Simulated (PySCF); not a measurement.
System: Sn, space group I4/mmm (No. 139).

Starting cell:
```cif
data_structure
_symmetry_space_group_name_H-M 'P 1'
_symmetry_Int_Tables_number 1
_cell_length_a 3.3156
_cell_length_b 3.3156
_cell_length_c 3.3156
_cell_angle_alpha 104.530
_cell_angle_beta 104.530
_cell_angle_gamma 119.882
_cell_volume 27.35
loop_
_atom_site_label
_atom_site_type_symbol
_atom_site_fract_x
_atom_site_fract_y
_atom_site_fract_z
_atom_site_occupancy
Sn1 Sn 0.00000 0.00000 0.00000 1
```

Method: periodic DFT in Gaussian orbitals, no spin polarisation; energies at scaled volumes of the given cell, shape and fractions fixed, counted from the fit's minimum, third-order Birch-Murnaghan fit (PySCF 2.14.0). Level: PBEsol.

k mesh 10×10×10; occupations Fermi–Dirac; smearing width 0.05 eV; potentials DZVP MOLOPT SR/GTH PBE; density cutoff 50 Ha; program settings basis Sn DZVP-MOLOPT-SR-GTH-q4.

Describe the result: the energy against volume. The volume takes the values 25.71, 26.26, 26.81, 27.35, 27.90, 28.45, 28.99 Å³/atom.

A third-order Birch–Murnaghan fit gives V0 = 28.11 Å³/atom, B0 = 48.2 GPa and B′ = 5.2. The energy is 37.06 meV/atom at volume 25.71 Å³/atom and 3.91 meV/atom at 28.99 Å³/atom; the lowest computed point is at volume 27.90 Å³/atom (0.24 meV/atom), in a single well.

| volume (Å³/atom) | energy (meV/atom) |
| --- | --- |
| 25.71 | 37.06 |
| 26.26 | 21.14 |
| 26.81 | 10.05 |
| 27.35 | 3.25 |
| 27.90 | 0.24 |
| 28.45 | 0.59 |
| 28.99 | 3.91 |

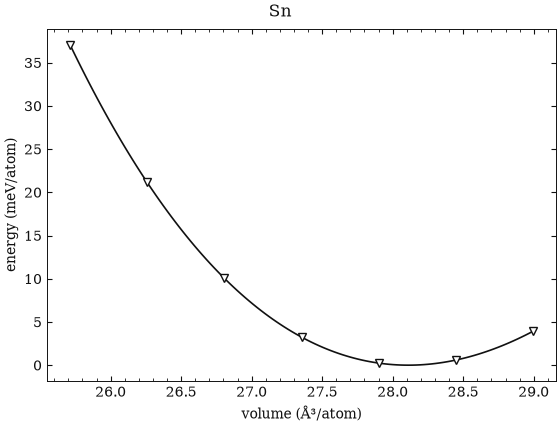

Keep in mind: shape and atomic fractions are frozen while scaling, which makes layered, chain and framework solids too stiff.

Timing: the PySCF run behind this took 20 min of wall time on 2 threads of AMD EPYC (Zen 3). The host was shared with other jobs.
